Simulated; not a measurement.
# Al₂O₃: states at the band edges and the Seebeck coefficient

Al₂O₃ in the trigonal space group R3m; a = 3.016 Å and c = 17.320 Å. Bands from the unnamed code (PBEsol, 12 × 12 × 12 k-points) were interpolated to a fine mesh. The curves assume rigid bands and one relaxation time τ for all carriers.

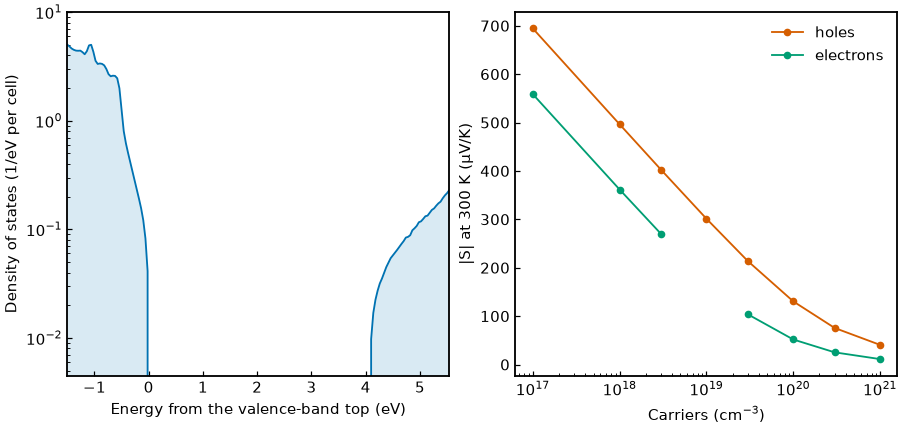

The computed gap is 4.07 eV; gaps from PBEsol are as a rule too small. Within 0.3 eV of the edges of the gap the cell has 0.051 states below and 0.0080 above, both spins counted. Where an edge holds more states, the same number of carriers leaves the Fermi level further out of the band, so |S| is larger for holes: 130 against 52 µV/K for electrons at 10²⁰ cm⁻³. A crystal with so wide a gap can hardly be doped like this; the curves show what its bands alone would give. Points that the mesh of k-points doesn't resolve are missing. Al₂O₃ normally takes another structure (R3̄c).

Measured cost of this study's runs, whether or not they are used above (unnamed code, PBEsol, Al2O3, 5 atoms, k-mesh 9×9×9, cutoff 600 eV), all on 4 threads of Arm Neoverse V2, shared host:

| run | dense mesh | runs | wall time |
| --- | --- | --- | --- |
| SCF | – | 1 | 2.2 s |
| cell relaxation | – | 2 | 10 to 12 s each |
| SCF, dense-mesh levels and bands, from a saved state | 12×12×12 | 1 | 7.6 s |
| SCF and states at listed k-points, from a saved state | – | 3 | 3.2 to 6.4 s each |

Each time is that of one step. Some steps read the files of earlier runs, which need not all be listed here.
